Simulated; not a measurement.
# Paramagnetic NMR shifts of Na₄FeO₃ against temperature

Na₄FeO₃, monoclinic, space group Cc (No. 9). Each Fe ion has spin 2; the little of its spin density that sits at the other nuclei shifts their NMR lines. That density was computed with PBEsol (U = 4 eV on Fe), relaxed atoms and all moments parallel, and scaled down to the polarisation that a field gives above the ordering temperature, as S(S + 1)/(T − θ), with θ set to zero, which leaves the size of the shifts rough.

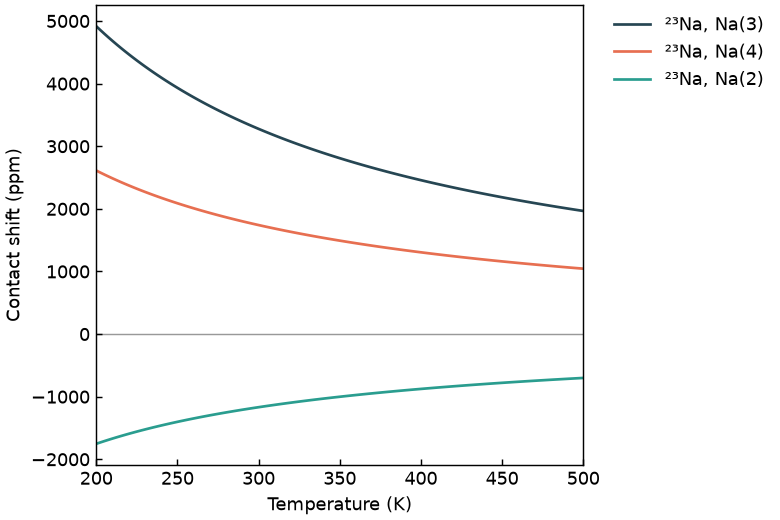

Of the nuclei drawn, Na(3) shifts most, from 4470 ppm at 220 K to 2050 ppm at 480 K. Nearest Fe atoms: one at 3.28 Å from Na(3); one at 2.94 Å from Na(4); two at 3.08 Å from Na(2). That doubling the temperature halves each shift follows from θ = 0 (Curie's law). O is not drawn. Where the shift is negative, as on Na(2), the spin density at the nucleus points against the moments. A line that moves so with temperature is how one tells a paramagnetic shift from an ordinary chemical shift, which hardly moves. Orbital shifts and those from an anisotropic g aren't included. The moment is taken as spin alone, though Fe in this state can carry an orbital part.

Cost of the run (SCF and fields at the nuclei, PBEsol+U, spin-polarised, Na4FeO3, 16 atoms, k-mesh 4×4×3, cutoff 420 eV): 39 s of wall time on 4 threads of Arm Neoverse V1, shared host.
